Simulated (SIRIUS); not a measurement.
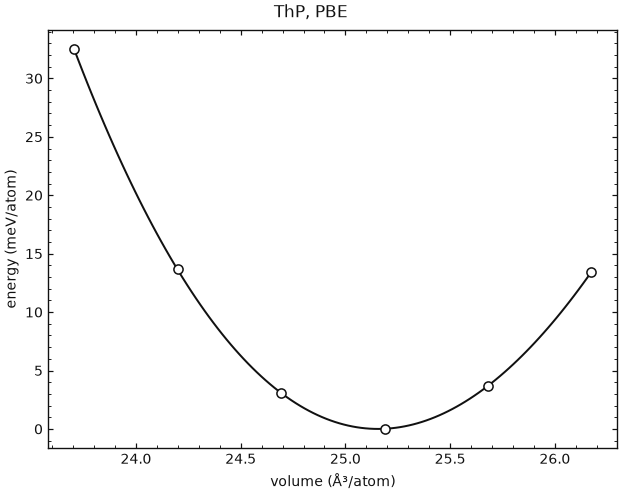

Plotted: energy against volume for ThP, space group Fm-3m (No. 225).

The given structure:
```xyz
2
Lattice="0.0000 2.9120 2.9120 2.9120 0.0000 2.9120 2.9120 2.9120 0.0000" Properties=species:S:1:pos:R:3 pbc="T T T"
Th    2.9120    2.9120    2.9120
P     0.0000    0.0000    0.0000
```

Method: all-electron LAPW DFT, no spin polarisation; energies at scaled volumes of the given cell, shape and fractions fixed, counted from the fit's minimum, third-order Birch-Murnaghan fit (SIRIUS 7.12.0). Level: PBE.

- k mesh: 8×8×8
- occupations: Fermi–Dirac
- smearing width: 0.05 eV
- potentials: all electron FP LAPW
- program settings: basis apw+lo standard, gk cutoff 3.51 1/bohr, pw cutoff 20 1/bohr

### What equilibrium volume and bulk modulus follow from the curve?

A third-order Birch–Murnaghan fit gives V0 = 25.16 Å³/atom, B0 = 112 GPa and B′ = 4.3.

Note: spin-orbit coupling left out, heavy elements.

The PBE equation of state behind this (2 atoms in its input) needed 8.2 min on one thread of Arm Neoverse V2. The host was shared, so the time is rough.
